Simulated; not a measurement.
# Lattice vibrations of GaAs along high-symmetry lines

GaAs, cubic, space group F4̄3m (No. 216), with a = 5.603 Å. Frequencies computed with LDA from force constants that density-functional perturbation theory gave on 4 × 4 × 4 wavevectors (a plane-wave cutoff of 420 eV and 12 × 12 × 12 k-points), at the computed lattice constants. The density of states is smoothed a little.

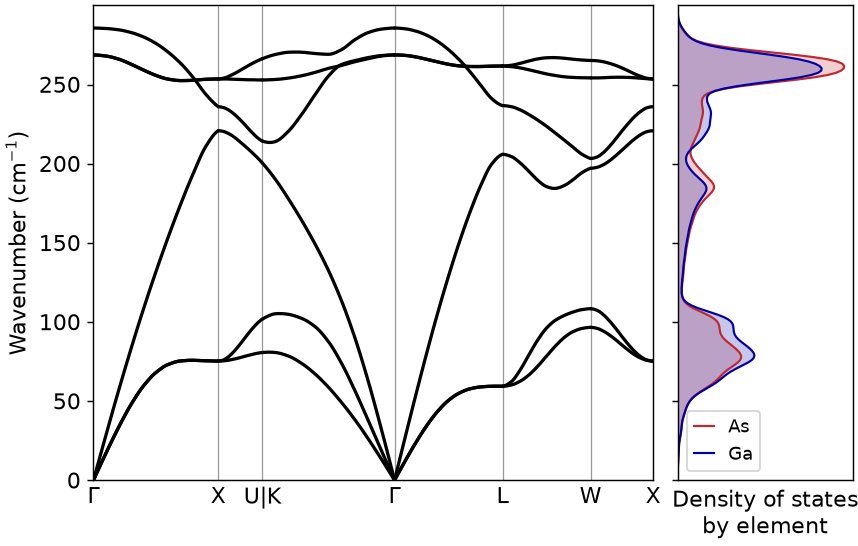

**What do the slopes of the acoustic branches at Γ tell?** The slopes of the acoustic branches next to Γ give speeds of sound towards X of 2.9 km/s for the two transverse waves and 4.8 km/s for the longitudinal one.

**How many atoms does the primitive cell hold, judging by the number of branches?** Two: there are 6 branches, three for each atom.

**What is the highest frequency on the path, in cm⁻¹ and in meV?** 286 cm⁻¹, which is 35.4 meV.

**Which of the acoustic branches coincide along a line from Γ?** Along Γ–X, for example, the two lowest branches coincide: they are the transverse acoustic pair, which reaches 75.3 cm⁻¹ at X.

The LO–TO splitting is included. It puts the highest mode at Γ, approached from X, at 286 cm⁻¹; without it all modes there would lie at 269 cm⁻¹ or below.

Cost of the run (DFPT phonons, LDA, GaAs, 2 atoms, k-mesh 12×12×12, cutoff 420 eV, q-mesh 4×4×4): 10 min of wall time on 4 threads of AMD EPYC 7571, shared host.
